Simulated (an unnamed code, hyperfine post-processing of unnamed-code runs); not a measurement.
# LiFePO4: isotropic lines and sites in a paramagnetic 7Li spectrum

Calculated values: DFT, PBEsol+U, plane-wave PAW, default files (PAW set soft_2), collinear spin, scalar-relativistic (unnamed code), contact and point-dipole shifts scaled to 298 K with Θ = 0 K (a pure Curie law); spin-only moments, above the ordering temperature.

```xyz
28
Lattice="10.3244 0.0000 0.0000 0.0000 6.0064 0.0000 0.0000 0.0000 4.6901" Properties=species:S:1:pos:R:3 pbc="T T T"
Fe    7.4188    4.5048    0.1231
Fe    8.0678    1.5016    2.4682
Fe    2.2566    4.5048    2.2219
Fe    2.9056    1.5016    4.5670
P     9.3524    4.5048    2.7258
P     6.1342    1.5016    0.3808
P     4.1902    4.5048    4.3093
P     0.9720    1.5016    1.9643
O     1.7117    2.7297    1.3313
O     3.4505    3.2767    3.6763
O     6.8739    0.2735    1.0138
O     8.6127    5.7329    3.3588
O     8.6127    3.2767    3.3588
O     6.8739    2.7297    1.0138
O     3.4505    5.7329    3.6763
O     1.7117    0.2735    1.3313
O     5.6188    4.5048    3.7092
O     9.8678    1.5016    1.3642
O     0.4566    4.5048    3.3259
O     4.7056    1.5016    0.9809
O     9.3385    4.5048    1.1941
O     6.1481    1.5016    3.5391
O     4.1763    4.5048    1.1510
O     0.9859    1.5016    3.4960
Li    0.0000    3.0032    0.0000
Li    5.1622    3.0032    2.3451
Li    5.1622    0.0000    2.3451
Li    0.0000    0.0000    0.0000
```

7Li MAS at 4.7 T (77.8 MHz), 60 kHz, 298 K; contact and dipolar shift alone, no orbital or quadrupolar part; lines under 1.5 % of the strongest are left out. NMR lines, with heights relative to the strongest:

| position (ppm) | intensity |
| --- | --- |
| -1494.8 | 2.1 |
| -723.3 | 27 |
| 48.1 | 100 |
| 819.5 | 17 |
| 1591.0 | 6.6 |

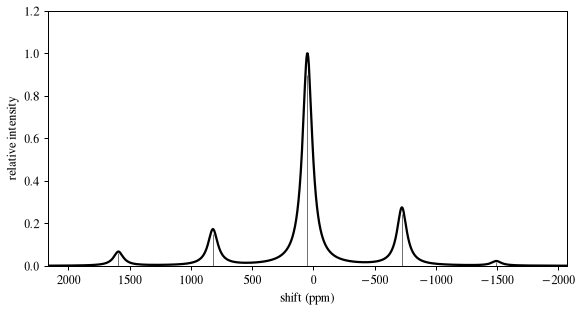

The NMR spectrum, broadened with Lorentzians of width 96 ppm; bars mark the lines.

**Question.** Which lines are isotropic ones rather than spinning sidebands, and which Li atoms give them?

Sidebands are spaced by 771 ppm (the spinning rate over the resonance of 77.8 MHz). An isotropic line need not be the tallest: it is the area-weighted centre of its own family of sidebands, and the one that stays put when the rate is changed. Isotropic shifts: 48 ppm for atom 25 and the 3 atoms equivalent to it (6 Fe through links of 95 to 97° (4), 111° (2) and 122° (2)), reduced anisotropy 1299 ppm.

Cost of the run (unnamed code, SCF and fields at the nuclei, PBEsol+U, spin-polarised, LiFePO4, 28 atoms, k-mesh 3×4×5, cutoff 420 eV): 44 s of wall time on 8 threads of Intel Xeon at 2.80GHz (Skylake/Cascade Lake), shared host.

[Logs are printed without paths, hosts, clocks, repeated set-up lines and the standing remarks that a program may print on its own settings, such as how far it seeks lower states.]

[Hosts, paths, dates, database ids (printed as entryN), source tags and the programs' standing remarks are cut or masked in the printed files.]
